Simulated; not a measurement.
## Single-point calculation, with input and output: CaHClO

- system: CaHClO (P1, 8 atoms in the cell)
- method: DFT PBE, scalar-relativistic, plane waves, PAW, no spin polarisation

The structure derives from a Materials Project entry. Figures and captions count atoms from 1; the log counts them from 0 in places.

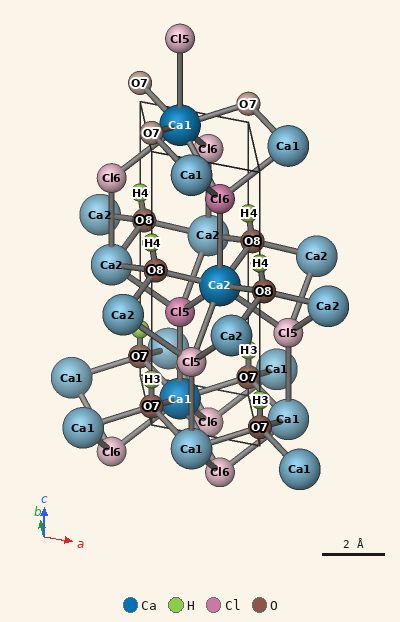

Fig. 1: The structure as given in the input (ball-and-stick view of the cell of the calculation, seen at an oblique angle; neighbours outside the cell are drawn fainter; atoms are numbered from 1 in the order of the input).

### Results in brief

- outcome: converged
- space group (tolerance 0.01 Å): P1 (1)
- electrons treated: 48
- free energy: −6971.4037 eV
- Fermi energy: 5.660 eV
- gap on the k-point mesh: 5.40 eV
- pressure: 1.37 GPa
- largest force (length of the vector): 0.962 eV/Å
- hardware: 2 threads of Arm Neoverse N1, 98 GiB of memory available, shared host
- wall time: 2.3 min (CPU time 4.5 min)
- peak memory: 0.81 GiB

### Input file
```yaml
crystal:
  lattice:
    - [3.8698375038, 0.0, 0.0]
    - [-1.9349187519, 3.3513775868, 0.0]
    - [0.0, 0.0, 9.80982907]
  atoms:
    - { symbol: Ca, position: [0.33333333, 0.66666667, 7.235e-05] }
    - { symbol: Ca, position: [0.66666667, 0.33333333, 0.50007235] }
    - { symbol: H, position: [0.0, 0.0, 0.16693797] }
    - { symbol: H, position: [0.0, 0.0, 0.66693797] }
    - { symbol: Cl, position: [0.33333333, 0.66666667, 0.316666] }
    - { symbol: Cl, position: [0.66666667, 0.33333333, 0.816666] }
    - { symbol: O, position: [0.0, 0.0, 0.06812268] }
    - { symbol: O, position: [0.0387613175, 0.0, 0.56812268] }
basis:
  ecutwfc: 500
  fft_grid_basis: typed
kpoints:
  mp_grid: { grid: [9, 9, 4] }
hamiltonian:
  xc: pbe
  pseudopotentials: { kind: paw }
scf:
  occupations: { method: gaussian, width: 0.05 }
output:
  forces: true
  stress: true
  eigenvalues: true
  bader: true
  write_density: true
  volumetric_format: npy
```

Command:
```bash
dft run input.yaml --threads 2 --pin off --max-ram 4096MiB --backend cpu --events-out ev --progress --plain --runs-dir out
```

### Output
```
Engine: dft, aarch64-unknown-linux-gnu
Pseudopotentials: kind: paw
Pseudopotential: Ca, paw, valence charge 10, recommended cutoff 420 eV (normal), Ca.paw
Pseudopotential: H, paw, valence charge 1, recommended cutoff 420 eV (normal), H.paw
Pseudopotential: Cl, paw, valence charge 7, recommended cutoff 420 eV (normal), Cl.paw
Pseudopotential: O, paw, valence charge 6, recommended cutoff 420 eV (normal), O.paw
Functional definition: PBE
  parameter kappa = 0.804
  parameter beta = 0.06672455060314922
  exchange = pbe_x(kappa = kappa, mu = beta*pi^2/3)
  correlation = pbe_c(beta = beta)
Crystal: 8 atoms, lattice volume = 127.226 Å³
Basis set: ecut = 500 eV, 3197 PW (Γ), exchange–correlation on 60×60×144 points (8 copies of the dense FFT grid, shifted against one another)
Bands: 32, of which v1, the nominal top of the filled ones, is band 24 counted from 1 (23 counted from 0)
Symmetry: 1 space group operations
Space group: P1 (ITA 1), of the structure as read, at distance tolerance 5.0e-5 Å
k-points: 163 of 324 (time reversal used)
Non-local potential: Ca, projectors of the file, l = 0: 3, l = 1: 2, l = 2: 2
Non-local potential: H, projectors of the file, l = 0: 2, l = 1: 1
Non-local potential: Cl, projectors of the file, l = 0: 2, l = 1: 2, l = 2: 2
Non-local potential: O, projectors of the file, l = 0: 2, l = 1: 2, l = 2: 1
PAW form: soft (Blöchl's): semilocal exchange-correlation on the pseudo side does not see the compensation charge
PAW one-centre angular grid: Ca, 110 points (default); XC on 64 Gauss nodes
PAW one-centre angular grid: H, 110 points (default); XC on 64 Gauss nodes
PAW one-centre angular grid: Cl, 110 points (default); XC on 64 Gauss nodes
PAW one-centre angular grid: O, 110 points (default); XC on 64 Gauss nodes
Initial density: superposition of atomic densities (neutral atoms: chi_scale 0, normalization atom), corrected by the library's trained network
Initial wavefunctions: pseudopotential atomic-orbital guess
Functional: x = pbe(κ = 0.804, μ = 0.2195149727645171), c = pbe(β = 0.06672455060314922)
SCF iter   1: F=—  HF=-6971.403690 eV  |F-HF|=—  |Δ(HF+E_count)|=         —  Δρ=1.60e-3  dr2=2.32e-3  ethr=1.77e-3  ⟨swp⟩=9.1  Hψ=29340  notcnv=0
preconditioner: auto → Resta (q_TF=auto, 2.319 Å⁻¹)  ε∞=2.9  [insulator: Δε(μ)=5.414 eV  Ē_g=15.936 eV  σ=0.050 eV  W_gap=1.00  n_scr=36 (ndim 8)  ℏωp=21.8 eV  f_vac=0.048  D(μ)=0.00/eV (n_scr^D=0)  ε∞_Penn≈2.9]
SCF iter   2: F=—  HF=-6971.403769 eV  |F-HF|=—  |Δ(HF+E_count)|=   7.85e-5  Δρ=7.91e-4  dr2=7.96e-4  ethr=4.83e-6  ⟨swp⟩=3.0  Hψ=10783  notcnv=0  defer=15
SCF iter   3: F=—  HF=-6971.403734 eV  |F-HF|=—  |Δ(HF+E_count)|=   3.51e-5  Δρ=3.93e-4  dr2=1.52e-4  ethr=1.66e-6  ⟨swp⟩=2.1  Hψ=6876  notcnv=0  defer=5
automatic band count: iteration 3 solves 31 bands in place of 32: the levels show a gap, and the empty bands left out lie too high to hold charge; the band table lists the bands solved (type scf.n_extra_bands for more)
SCF iter   4: F=—  HF=-6971.403810 eV  |F-HF|=—  |Δ(HF+E_count)|=   7.64e-5  Δρ=9.43e-5  dr2=1.38e-5  ethr=3.16e-7  ⟨swp⟩=2.0  Hψ=7358  notcnv=0  defer=5
SCF iter   5: F=—  HF=-6971.403734 eV  |F-HF|=—  |Δ(HF+E_count)|=   7.58e-5  Δρ=4.37e-5  dr2=2.84e-6  ethr=2.88e-8  ⟨swp⟩=2.0  Hψ=8088  notcnv=0  defer=5
SCF iter   6: F=—  HF=-6971.403736 eV  |F-HF|=—  |Δ(HF+E_count)|=   1.36e-6  Δρ=1.83e-5  dr2=3.65e-7  ethr=5.91e-9  ⟨swp⟩=2.0  Hψ=7195  notcnv=0  defer=5
SCF iter   7: F=—  HF=-6971.403736 eV  |F-HF|=—  |Δ(HF+E_count)|=   2.82e-7  Δρ=1.34e-5  dr2=1.86e-7  ethr=2.08e-10  ⟨swp⟩=9.5  Hψ=24741  notcnv=0
SCF iter   8: F=-6971.403736 eV  HF=-6971.403736 eV  |F-HF|=8.45e-9  |Δ(HF+E_count)|=   2.96e-9  Δρ=1.81e-6  dr2=3.95e-9  ethr=2.08e-10  ⟨swp⟩=4.9  Hψ=16612  notcnv=0
SCF 1 converged in 8 iterations: F = -6971.403736 eV  dr2 = 3.95e-9
  greatest PAW one-centre occupation: 0.995 electrons in one spin orbital (limit 2), on the Ca atom at site 1 (counted from 0), in its partial waves of l = 0
```

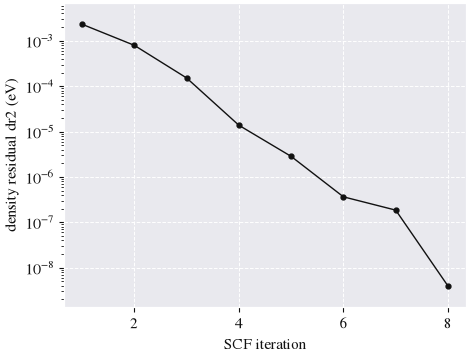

Fig. 2: Convergence of the self-consistent field: density residual dr2 against the SCF iteration. The residual falls at every step.

```
SCF converged after 8 iterations
Free energy (F): -6971.403736 eV
Harris-Foulkes:  -6971.403736 eV  (|F-HF|=8.45e-9)
Internal energy: -6971.403736 eV  (E = F + TS)
E sigma→0 (E₀):  -6971.403736 eV
Fermi energy:    5.659685 eV
--- Per-component energies (eV) ---
  E_band       = -384.971463
  E_kinetic    = 1261.178687
  E_local      = -2958.519503  (includes V_loc(G=0)·N_el)
  E_nonlocal   = 283.764754
  E_hartree    = 1013.596956
  E_xc         = -657.399401
  E_vxc        = -801.946991  (∫ρ·V_xc dr)
  E_paw        = -3353.497098  (= ΣΔE_a)
  E_vpaw       = -196.644762  (= ΣTr[D̂ρ^β])
  E_aug_tail   = 0.001246  (compensation charges beyond the density's cutoff)
  E_ewald      = -2560.529377
  E_smearing   = -0.000000  (= −TS)
  E_closure    = 0.000000  (closes the sum)
  Σ components = -6971.403736   (vs F -6971.403736, Δ=0.00e0)
--- Forces (eV/Å), atoms counted from 1 ---
  atom   1  Ca    -0.00397740    -0.00000609     0.01513930
  atom   2  Ca     0.58375183     0.13949460    -0.09017813
  atom   3  H     -0.00134488    -0.00008132     0.25929969
  atom   4  H      0.19503517     0.00383620    -0.24342643
  atom   5  Cl     0.05727654     0.00267415     0.01890056
  atom   6  Cl     0.06405875     0.00629934     0.02633451
  atom   7  O      0.00353643     0.00035721    -0.29384927
  atom   8  O     -0.89834128    -0.15257367     0.30783017
  max |Σ_I F_I| component: 5.04e-5 eV/Å
--- Stress (GPa, compression-positive) ---
        1.376937       0.734899      -0.262309
        0.734899       1.267877      -0.100528
       -0.262309      -0.100528       1.460284
  P = ⅓ Tr σ = 1.3684 GPa (13.684 kbar)
--- Band table (eV; the first three rows and the last of 163) ---
  k-point 0: bands = ["-34.5774", "-34.5618", "-15.8296", "-15.7937", "-15.5326", "-15.5224", "-15.5217", "-15.5118", "-13.7491", "-13.6670", "-9.8698", "-9.8580", "-1.5420", "-1.1778", "1.3209", "1.7675", "1.8020", "1.9674", "2.0150", "2.2206", "2.6734", "2.6971", "2.9250", "2.9579", "8.3614", "9.1951", "10.1931", "10.3156", "10.3226", "10.3332", "10.4115"]
  k-point 1: bands = ["-34.5774", "-34.5618", "-15.8245", "-15.7989", "-15.5326", "-15.5224", "-15.5217", "-15.5118", "-13.7462", "-13.6697", "-9.8697", "-9.8582", "-1.4967", "-1.2411", "1.4342", "1.7872", "1.8237", "1.9208", "1.9733", "2.1226", "2.7263", "2.7373", "2.8984", "2.9247", "8.5870", "9.2625", "10.0870", "10.2283", "10.3101", "10.3146", "10.3366"]
  k-point 2: bands = ["-34.5774", "-34.5618", "-15.8145", "-15.8091", "-15.5326", "-15.5224", "-15.5217", "-15.5118", "-13.7430", "-13.6727", "-9.8695", "-9.8583", "-1.3832", "-1.3718", "1.6461", "1.7246", "1.8742", "1.8893", "1.9001", "1.9989", "2.8047", "2.8174", "2.8436", "2.8509", "9.1025", "9.1451", "9.8212", "9.8723", "10.2419", "10.3070", "10.3096"]
  k-point 162: bands = ["-34.5626", "-34.5464", "-16.0637", "-16.0147", "-15.6737", "-15.6566", "-15.5805", "-15.5770", "-13.3943", "-13.2776", "-9.7008", "-9.6748", "-1.2977", "-1.1364", "0.9672", "1.1576", "1.4105", "1.7085", "1.9122", "2.0296", "2.2840", "2.5428", "2.5982", "2.7072", "9.2804", "9.6860", "10.0923", "10.3512", "10.6686", "10.7777", "10.9400"]
--- Bader charges: 8 sites ---
  site symbol  charge [e]  shift [e]
     0     Ca      1.5788     0.0005
     1     Ca      1.5764     0.0004
     2      H      0.5518     0.0013
     3      H      0.5475     0.0008
     4     Cl     -0.8011     0.0001
     5     Cl     -0.8006     0.0001
     6      O     -1.3295     0.0018
     7      O     -1.3232     0.0012
  estimated error of the sums over rays = 3.9e-4 e
```

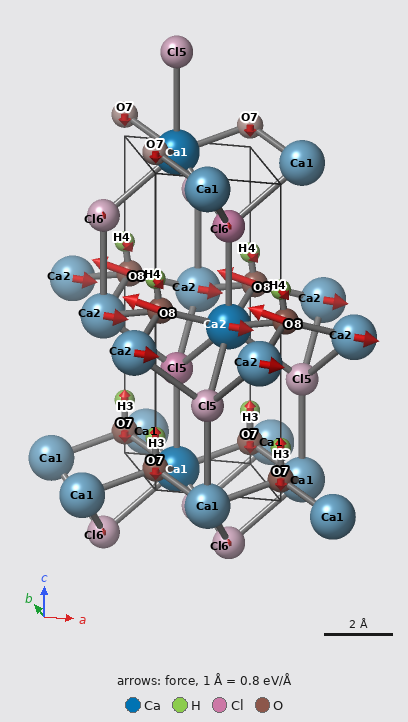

Fig. 3: Forces on the atoms as red arrows (ball-and-stick view of the cell of the calculation, seen slightly off an axis; neighbours outside the cell are drawn fainter; atoms are numbered from 1 in the order of the input); the smallest are left out. The largest act on O8 (0.96 eV/Å); Ca2 (0.61 eV/Å); H4 (0.31 eV/Å); O7 (0.29 eV/Å). The geometry is not a stationary point of this energy.
